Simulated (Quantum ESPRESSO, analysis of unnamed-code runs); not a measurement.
**AlN (P6_3mc):C_N (−1), modes by finite differences (Quantum ESPRESSO)**

Aim: the highest vibrational modes at C_N in AlN (P6_3mc), charge −1, from forces under small displacements. Model: a cell of 72 host atoms with 1 N taken out and 1 C put in.

Method: Quantum ESPRESSO plane-wave DFT, PBE, PseudoDojo 0.4.1 SR PBE standard potentials; relaxation and finite-displacement force constants of a defect supercell, in Quantum ESPRESSO 7.5.

## Step 1: The starting structure

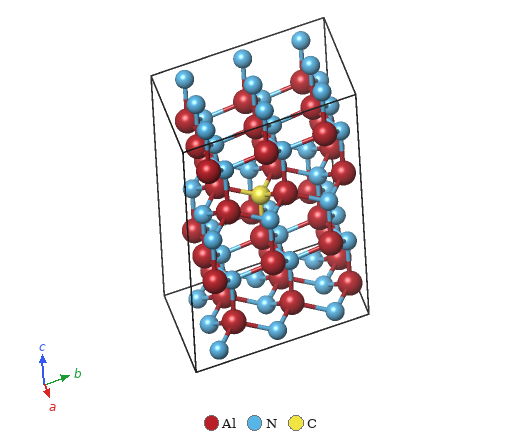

Start, viewed slightly off an axis; aluminium red, nitrogen blue, carbon yellow. Some periodic images of atoms are drawn too.

The cell holds 72 atoms: 36 Al, 35 N and 1 C. Its edges and angles: a = 9.385 Å, b = 9.385 Å, c = 10.031 Å, α = 90.0°, β = 90.0°, γ = 120.0°. It derives from AlN. Nearest the centre at fractional (0.556, 0.444, 0.440): C35 at 0.04 Å, Al58 at 1.90 Å, Al26 at 1.90 Å, Al34 at 1.92 Å, Al33 at 1.94 Å, N60 at 3.09 Å, N28 at 3.09 Å, N36 at 3.09 Å. The cell carries charge −1.

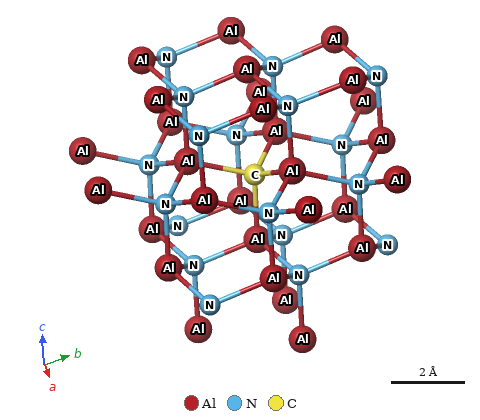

The atoms within 5 Å of the centre.

The host's cell was relaxed beforehand at this level; the supercell's shortest repeat is 9.4 Å, and it is sampled at the zone centre.

## Step 2: Relaxation

Harmonic modes want a structure without forces; the start is slightly displaced and has no symmetry.

Contents of pw.in:

```
&CONTROL
  calculation = 'relax'
  prefix = 'pwscf'
  outdir = './tmp'
  pseudo_dir = './pseudo'
  tprnfor = .true.
  disk_io = 'low'
  nstep = 90
  forc_conv_thr = 0.00047
  etot_conv_thr = 0.0001
/
&SYSTEM
  ibrav = 0
  nat = 72
  ntyp = 3
  ecutwfc = 84
  nbnd = 152
  occupations = 'smearing'
  smearing = 'fd'
  degauss = 0.00073499
  tot_charge = -1
  nosym = .true.
/
&ELECTRONS
  conv_thr = 7d-08
  electron_maxstep = 100
  mixing_beta = 0.5
/
&IONS
  ion_dynamics = 'bfgs'
/
ATOMIC_SPECIES
Al    26.9815 Al.upf
N     14.0070 N.upf
C     12.0110 C.upf
CELL_PARAMETERS angstrom
   9.3846425199    0.0000000000    0.0000000000
  -4.6923214100    8.1273389100    0.0000000000
   0.0000000000    0.0000000000   10.0306231666
ATOMIC_POSITIONS crystal
Al     0.2224998753    0.1116624815    0.2492205840
Al     0.1092680518    0.2213830727    0.4981476067
N      0.2235551200    0.1135846415    0.4396334089
N      0.1105714020    0.2231262869    0.1909031608
[... 4 atom lines left out ...]
Al     0.2223002654    0.4440994394    0.2458669212
[... 1 atom line left out ...]
N      0.2193356455    0.4435626911    0.4389061671
[... 1 atom line left out ...]
Al     0.2229863670    0.4460766932    0.7487578073
[... 11 atom lines left out ...]
Al     0.5547254688    0.1109315551    0.2515103014
Al     0.4452444000    0.2216183109    0.4990793594
N      0.5565615855    0.1139229702    0.4397293874
N      0.4442844271    0.2228729697    0.1901888620
[... 3 atom lines left out ...]
N      0.4461211331    0.2222122578    0.6912418666
Al     0.5538121699    0.4450842839    0.2471059602
Al     0.4409102883    0.5549936073    0.4982847651
C      0.5578892582    0.4485874168    0.4391256887
N      0.4436367084    0.5559346548    0.1911067269
Al     0.5550835621    0.4440643737    0.7506810129
[... 2 atom lines left out ...]
N      0.4439701576    0.5573496249    0.6906577008
Al     0.5551528926    0.7766869614    0.2494531638
[... 1 atom line left out ...]
N      0.5529346086    0.7793402964    0.4377583161
[... 1 atom line left out ...]
Al     0.5543466547    0.7749413594    0.7514985381
[... 4 atom lines left out ...]
Al     0.7784228533    0.2240049501    0.4996504612
[... 1 atom line left out ...]
N      0.7774441977    0.2215296224    0.1899209556
[... 3 atom lines left out ...]
N      0.7751424430    0.2189720461    0.6914684892
Al     0.8889173456    0.4445762980    0.2485055133
Al     0.7780070140    0.5545602173    0.4994168350
N      0.8859952613    0.4421999767    0.4423666464
N      0.7772364087    0.5560938885    0.1903189337
Al     0.8877150308    0.4435069391    0.7505727738
[... 2 atom lines left out ...]
N      0.7756016926    0.5530049640    0.6917894112
Al     0.8903037693    0.7775180821    0.2504408796
Al     0.7797938273    0.8904229428    0.5010083911
N      0.8895586850    0.7805738450    0.4385052838
N      0.7796109231    0.8898005022    0.1916758926
[... 3 atom lines left out ...]
N      0.7746445607    0.8893674581    0.6904358402
K_POINTS gamma
```

On the command line:

```
$ OMP_NUM_THREADS=1 mpirun -n 4 pw.x -in pw.in > pw.out
```

What it wrote:

```text
[shortened: banners, details of potentials and solvers, and blank lines are left out]
     gamma-point specific algorithms are used
     one sub-group per band group will be used
     scalapack distributed-memory algorithm (size of sub-group:  2*  2 procs)
     bravais-lattice index     =            0
     lattice parameter (alat)  =      17.7344  a.u.
     unit-cell volume          =    5162.8632 (a.u.)^3
     number of atoms/cell      =           72
     number of atomic types    =            3
     number of electrons       =       288.00
     number of Kohn-Sham states=          152
     kinetic-energy cutoff     =      84.0000  Ry
     charge density cutoff     =     336.0000  Ry
     scf convergence threshold =      7.0E-08
     mixing beta               =       0.5000
     number of iterations used =            8  plain     mixing
     energy convergence thresh.=      1.0E-04
     force convergence thresh. =      4.7E-04
     Exchange-correlation= PBE
                           (   1   4   3   4   0   0   0)
     nstep                     =           90
     crystal axes: (cart. coord. in units of alat)
               a(1) = (   1.000000   0.000000   0.000000 )
               a(2) = (  -0.500000   0.866025   0.000000 )
               a(3) = (   0.000000   0.000000   1.068834 )
     PseudoPot. # 1 for Al read from file:
     Al.upf
     Pseudo is Norm-conserving + core correction, Zval =  3.0
     PseudoPot. # 2 for N  read from file:
     N.upf
     Pseudo is Norm-conserving + core correction, Zval =  5.0
     PseudoPot. # 3 for C  read from file:
     C.upf
     Pseudo is Norm-conserving + core correction, Zval =  4.0
     atomic species   valence    mass     pseudopotential
     Al                3.00    26.98150     Al( 1.00)
     N                 5.00    14.00700     N ( 1.00)
     C                 4.00    12.01100     C ( 1.00)
     No symmetry found
     site n.     atom                  positions (alat units)
         1        Al     tau(   1) = (   0.1666686   0.0967025   0.2663754  )
         2        Al     tau(   2) = (  -0.0014235   0.1917234   0.5324370  )
         3        N      tau(   3) = (   0.1667628   0.0983672   0.4698950  )
         4        N      tau(   4) = (  -0.0009917   0.1932330   0.2040438  )
[...]
number of k points=     1  Fermi-Dirac smearing, width (Ry)=  0.0007
                       cart. coord. in units 2pi/alat
        k(    1) = (   0.0000000   0.0000000   0.0000000), wk =   2.0000000
     Dense  grid:   268601 G-vectors     FFT dimensions: ( 108, 108, 120)
     starting charge     286.9116, renormalised to     288.0000
     Self-consistent Calculation
     iteration #  1     ecut=    84.00 Ry     beta= 0.50
     total energy              =    -904.91519949 Ry
     estimated scf accuracy    <      21.25854828 Ry
     iteration #  2     ecut=    84.00 Ry     beta= 0.50
     total energy              =    -911.07409419 Ry
     estimated scf accuracy    <       1.96554298 Ry
     iteration #  3     ecut=    84.00 Ry     beta= 0.50
     total energy              =    -911.11541769 Ry
     estimated scf accuracy    <       0.31816229 Ry
[...]
c_bands:  4 eigenvalues not converged
[...]
c_bands:  2 eigenvalues not converged
[...]
[... 69 further cycles ...]
[...]
estimated scf accuracy    <       0.00000010 Ry
     iteration #  4     ecut=    84.00 Ry     beta= 0.50
     total energy              =    -911.33051336 Ry
     estimated scf accuracy    <       0.00000001 Ry
     iteration #  5     ecut=    84.00 Ry     beta= 0.50
     total energy              =    -911.33051337 Ry
     estimated scf accuracy    <          1.8E-09 Ry
     iteration #  6     ecut=    84.00 Ry     beta= 0.50
     End of self-consistent calculation
          k = 0.0000 0.0000 0.0000 ( 33574 PWs)   bands (ev):
    -8.0994  -7.2492  -7.2061  -6.9535  -6.9259  -6.9254  -6.8691  -6.8684
    -6.7030  -6.3111  -6.3100  -6.3021  -6.3018  -6.2531  -6.2526  -6.2203
    -6.2198  -6.2103  -6.2096  -6.1583  -6.0255  -5.8797  -5.7138  -5.6909
    -5.6691  -5.6691  -5.6004  -5.6003  -5.5521  -5.5260  -5.5078  -5.5074
[...]
the Fermi energy is    10.2493 ev
!    total energy              =    -911.33051337 Ry
     estimated scf accuracy    <          1.3E-10 Ry
     smearing contrib. (-TS)   =       0.00000000 Ry
     internal energy E=F+TS    =    -911.33051337 Ry
     The total energy is F=E-TS. E is the sum of the following terms:
     one-electron contribution =     -38.97192823 Ry
     hartree contribution      =     204.40868778 Ry
     xc contribution           =    -304.43175934 Ry
     ewald contribution        =    -772.33551357 Ry
     convergence has been achieved in   6 iterations
     Forces acting on atoms (cartesian axes, Ry/au):
     atom    1 type  1   force =    -0.00019675   -0.00027714    0.00005324
     atom    2 type  1   force =     0.00023051    0.00019769    0.00002384
     atom    3 type  2   force =    -0.00004278   -0.00016383   -0.00000144
     atom    4 type  2   force =    -0.00000899    0.00020903   -0.00011591
[...]
Total force =     0.002173     Total SCF correction =     0.000022
     Energy error            =      1.0E-05 Ry
     Gradient error          =      5.2E-04 Ry/Bohr
     number of scf cycles    =  12
     number of bfgs steps    =  11
     energy             old  =    -911.3305029421 Ry
     energy             new  =    -911.3305133657 Ry
     CASE: energy            _new < energy            _old
     new trust radius        =       0.0016215994 bohr
     new conv_thr            =       0.0000000007 Ry
ATOMIC_POSITIONS (crystal)
Al               0.2233642916        0.1118366309        0.2497068841
Al               0.1120210129        0.2229734387        0.4983687012
N                0.2196264324        0.1082492129        0.4406129033
N                0.1106187669        0.2222249084        0.1911707117
[...]
Self-consistent Calculation
     iteration #  1     ecut=    84.00 Ry     beta= 0.50
     total energy              =    -911.33051971 Ry
     estimated scf accuracy    <       0.00000477 Ry
     iteration #  2     ecut=    84.00 Ry     beta= 0.50
     total energy              =    -911.33052035 Ry
     estimated scf accuracy    <       0.00000042 Ry
     iteration #  3     ecut=    84.00 Ry     beta= 0.50
     total energy              =    -911.33052043 Ry
     estimated scf accuracy    <       0.00000006 Ry
     iteration #  4     ecut=    84.00 Ry     beta= 0.50
     total energy              =    -911.33052044 Ry
     estimated scf accuracy    <          9.3E-09 Ry
     iteration #  5     ecut=    84.00 Ry     beta= 0.50
     total energy              =    -911.33052044 Ry
     estimated scf accuracy    <          1.2E-09 Ry
     iteration #  6     ecut=    84.00 Ry     beta= 0.50
     End of self-consistent calculation
          k = 0.0000 0.0000 0.0000 ( 33574 PWs)   bands (ev):
    -8.0994  -7.2493  -7.2061  -6.9530  -6.9261  -6.9256  -6.8692  -6.8687
    -6.7024  -6.3105  -6.3099  -6.3024  -6.3020  -6.2534  -6.2529  -6.2203
    -6.2198  -6.2107  -6.2100  -6.1580  -6.0254  -5.8795  -5.7142  -5.6907
    -5.6690  -5.6688  -5.6007  -5.6005  -5.5519  -5.5263  -5.5081  -5.5077
[...]
the Fermi energy is    10.2492 ev
!    total energy              =    -911.33052044 Ry
     estimated scf accuracy    <          1.1E-10 Ry
     smearing contrib. (-TS)   =       0.00000000 Ry
     internal energy E=F+TS    =    -911.33052044 Ry
     The total energy is F=E-TS. E is the sum of the following terms:
     one-electron contribution =     -38.97117921 Ry
     hartree contribution      =     204.40823323 Ry
     xc contribution           =    -304.43173929 Ry
     ewald contribution        =    -772.33583517 Ry
     convergence has been achieved in   6 iterations
     Forces acting on atoms (cartesian axes, Ry/au):
     atom    1 type  1   force =    -0.00015381   -0.00014440    0.00007999
     atom    2 type  1   force =     0.00014264    0.00017442   -0.00000737
     atom    3 type  2   force =    -0.00006368   -0.00020290   -0.00000879
     atom    4 type  2   force =     0.00000239    0.00014961   -0.00010767
[...]
Total force =     0.001726     Total SCF correction =     0.000016
     Energy error            =      7.1E-06 Ry
     Gradient error          =      3.5E-04 Ry/Bohr
     bfgs converged in  13 scf cycles and  12 bfgs steps
     (criteria: energy <  1.0E-04 Ry, force <  4.7E-04 Ry/Bohr)
     End of BFGS Geometry Optimization
     Final energy             =    -911.3305204424 Ry
Begin final coordinates
ATOMIC_POSITIONS (crystal)
Al               0.2233642916        0.1118366309        0.2497068841
Al               0.1120210129        0.2229734387        0.4983687012
N                0.2196264324        0.1082492129        0.4406129033
N                0.1106187669        0.2222249084        0.1911707117
[...]
End final coordinates
   JOB DONE.
```

Elapsed: 7.5 min, on 4 MPI ranks of Arm Neoverse V2, shared host; peak memory 1.4 GiB.

Relaxation path:

| step | energy less that of the first step (eV) |
| --- | --- |
| 0 | 0.0000 |
| 1 | -0.5175 |
| 2 | -0.6095 |
| 3 | -0.6315 |
| 4 | -0.6484 |
| 5 | -0.6558 |
| 6 | -0.6606 |
| 7 | -0.6626 |
| 8 | -0.6636 |
| 9 | -0.6641 |
| 10 | -0.6643 |
| 11 | -0.6645 |
| 12 | -0.6646 |

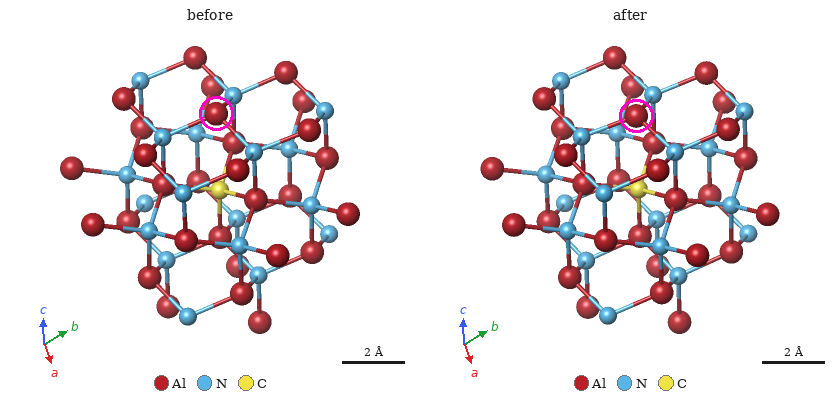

Before and after: the atoms that start within 5 Å of the centre. Al37, which moves most, is ringed if it is among them.

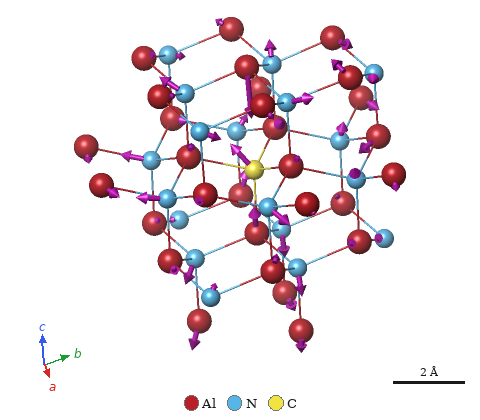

Displacements in the relaxation near the centre, exaggerated; the longest in the cell stands for 0.09 Å.

The atoms that moved most (Å):

| atom | dx | dy | dz | length |
| --- | --- | --- | --- | --- |
| Al37 | -0.002 | 0.003 | -0.087 | 0.087 |
| C35 | -0.008 | -0.033 | 0.043 | 0.054 |
| N64 | 0.033 | 0.037 | 0.017 | 0.052 |
| N59 | 0.036 | 0.026 | -0.018 | 0.048 |
| N27 | 0.005 | -0.046 | 0.009 | 0.048 |
| N36 | -0.005 | 0.003 | -0.046 | 0.047 |
| Al33 | 0.015 | -0.004 | 0.044 | 0.046 |
| N3 | -0.012 | -0.043 | 0.010 | 0.046 |

First to last step the energy falls by 0.665 eV; the largest move, 0.09 Å, is that of Al37.

## Step 3: Displaced atoms

Forces at +u and −u give one row of force constants by a central difference; the threshold is tighter, since small differences of forces are read.

5 atoms, the light atom and those nearest to it (Al26, Al33, Al34, C35 and Al58) are moved by ±0.015 Å along x, y and z, one at a time: 30 runs. The first:

Contents of pw.in:

```
&CONTROL
  calculation = 'scf'
  prefix = 'pwscf'
  outdir = './tmp'
  pseudo_dir = './pseudo'
  tprnfor = .true.
  disk_io = 'low'
/
&SYSTEM
  ibrav = 0
  nat = 72
  ntyp = 3
  ecutwfc = 84
  nbnd = 152
  occupations = 'smearing'
  smearing = 'fd'
  degauss = 0.00073499
  tot_charge = -1
  nosym = .true.
/
&ELECTRONS
  conv_thr = 1d-09
  electron_maxstep = 100
  mixing_beta = 0.5
  startingpot = 'file'
  startingwfc = 'file'
/
ATOMIC_SPECIES
Al    26.9815 Al.upf
N     14.0070 N.upf
C     12.0110 C.upf
CELL_PARAMETERS angstrom
   9.3846425199    0.0000000000    0.0000000000
  -4.6923214100    8.1273389100    0.0000000000
   0.0000000000    0.0000000000   10.0306231666
ATOMIC_POSITIONS crystal
Al     0.2233642916    0.1118366309    0.2497068841
Al     0.1120210129    0.2229734387    0.4983687012
[... 23 atom lines left out ...]
Al     0.4455491966    0.2223064282    0.4998028327
[... 6 atom lines left out ...]
Al     0.5551653469    0.4445806148    0.2514588267
Al     0.4438652527    0.5556338477    0.4998332298
C      0.5550578461    0.4445838521    0.4433753654
[... 1 atom line left out ...]
Al     0.5550614519    0.4444278166    0.7420026183
[... 20 atom lines left out ...]
Al     0.7773168622    0.5556777391    0.4997917879
[... 13 atom lines left out ...]
N      0.7772087665    0.8886734481    0.6903530790
K_POINTS gamma
```

What it wrote:

```text
[shortened: banners, details of potentials and solvers, and blank lines are left out]
[banner, memory and clock lines left out]
     gamma-point specific algorithms are used
     one sub-group per band group will be used
     bravais-lattice index     =            0
     lattice parameter (alat)  =      17.7344  a.u.
     unit-cell volume          =    5162.8632 (a.u.)^3
     number of atoms/cell      =           72
     number of atomic types    =            3
     number of electrons       =       288.00
     number of Kohn-Sham states=          152
     kinetic-energy cutoff     =      84.0000  Ry
     charge density cutoff     =     336.0000  Ry
     scf convergence threshold =      1.0E-09
     mixing beta               =       0.5000
     number of iterations used =            8  plain     mixing
     Exchange-correlation= PBE
                           (   1   4   3   4   0   0   0)
     crystal axes: (cart. coord. in units of alat)
[...]
The initial density is read from file :
     ./tmp/pwscf.save/charge-density
     Self-consistent Calculation
     iteration #  1     ecut=    84.00 Ry     beta= 0.50
     total energy              =    -911.33010764 Ry
     estimated scf accuracy    <       0.00078813 Ry
     iteration #  2     ecut=    84.00 Ry     beta= 0.50
[...]
total energy              =    -911.33036363 Ry
     estimated scf accuracy    <          5.8E-09 Ry
     iteration # 10     ecut=    84.00 Ry     beta= 0.50
[...]
k = 0.0000 0.0000 0.0000 ( 33574 PWs)   bands (ev):
    -8.0994  -7.2493  -7.2064  -6.9531  -6.9277  -6.9247  -6.8703  -6.8672
[...]
the Fermi energy is    10.2489 ev
!    total energy              =    -911.33036363 Ry
     estimated scf accuracy    <          4.6E-10 Ry
[...]
convergence has been achieved in  10 iterations
     Forces acting on atoms (cartesian axes, Ry/au):
     atom    1 type  1   force =    -0.00018529   -0.00012545    0.00120293
[...]
Total force =     0.012953     Total SCF correction =     0.000030
```

It took 49 s on 4 MPI ranks; peak memory 1.4 GiB.

Force on C35 when it is itself moved (eV/Å):

| move | Fx | Fy | Fz |
| --- | --- | --- | --- |
| −x | 0.3888 | -0.0099 | -0.0061 |
| +x | -0.3831 | -0.0099 | -0.0058 |
| −y | 0.0028 | 0.3900 | -0.0060 |
| +y | 0.0029 | -0.3813 | -0.0060 |
| −z | 0.0027 | -0.0027 | 0.3249 |
| +z | 0.0030 | -0.0028 | -0.3110 |

The 30 runs took 23 min together.

## Step 4: The modes

The force constants among the moved atoms are symmetrised, corrected on the diagonal by the sum over all atoms, weighted by the masses and diagonalised.

Frequencies (cm⁻¹): 314, 333, 333, 400, 401, 419, 433, 443, 443, 456, 456, 547, 762, 836, 836.

The highest, neighbours within 1.3 cm⁻¹ together:

| mode (cm⁻¹) | modes | mostly on | share |
| --- | --- | --- | --- |
| 836 | 2 | C35 | 0.80 |
| 762 | 1 | C35 | 0.79 |
| 547 | 1 | 4 Al atoms | 1.00 |
| 456 | 2 | 3 Al atoms | 1.00 |
| 443 | 2 | 4 Al atoms | 1.00 |
| 433 | 1 | 4 Al atoms | 0.99 |
| 419 | 1 | 3 Al atoms | 1.00 |
| 400 | 2 | 4 Al atoms | 1.00 |

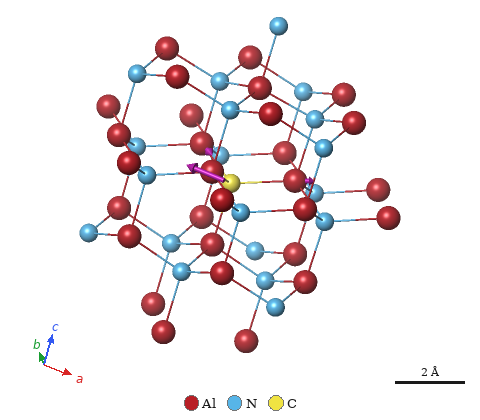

Displacements in the mode at 836 cm⁻¹; arrows are exaggerated.

With one mass changed (modes that lie mostly on that atom and can be followed):

| atom | new mass (u) | mode (cm⁻¹) | with the new mass (cm⁻¹) | old over new |
| --- | --- | --- | --- | --- |
| C35 | 13.003 | 836 | 810 | 1.032 |
| C35 | 13.003 | 836 | 810 | 1.032 |
| C35 | 13.003 | 762 | 738 | 1.031 |

## Step 5: What came out

| Quantity | Value |
| --- | --- |
| atoms displaced | 5 |
| highest modes | 836 (2 modes), 762, 547, 456 (2 modes) cm⁻¹ |
| highest mode lies on | C35, share 0.80 |

**Reading.** The highest mode lies at 836 cm⁻¹, with a share of 0.80 on C35. In the relaxed cell the nearest neighbours of C35 are Al34 at 1.89 Å, Al58 at 1.89 Å and Al26 at 1.89 Å. A mass of 13.00 u on C35 moves the 836 cm⁻¹ mode to 810 cm⁻¹, a ratio of 1.032 against 1.040 for the atom alone on a fixed wall. The host's spectrum isn't part of this session; modes inside it are discrete here only because the other atoms are held. The runs told in this session's steps took 31 min of wall time together, on 4 MPI ranks. Limits: harmonic modes at zero temperature, one cell at the zone centre, and PBE's own bond lengths, which move frequencies by a few per cent; hydrogen in a bridge or a short hydrogen bond is strongly anharmonic, and modes on the outer displaced atoms depend on the cut.

[Logs are printed without paths, hosts, clocks, repeated set-up lines and the standing remarks that a program may print on its own settings, such as how far it seeks lower states.]

[Hosts, paths, dates, database ids (printed as entryN), source tags and the programs' standing remarks are cut or masked in the printed files.]
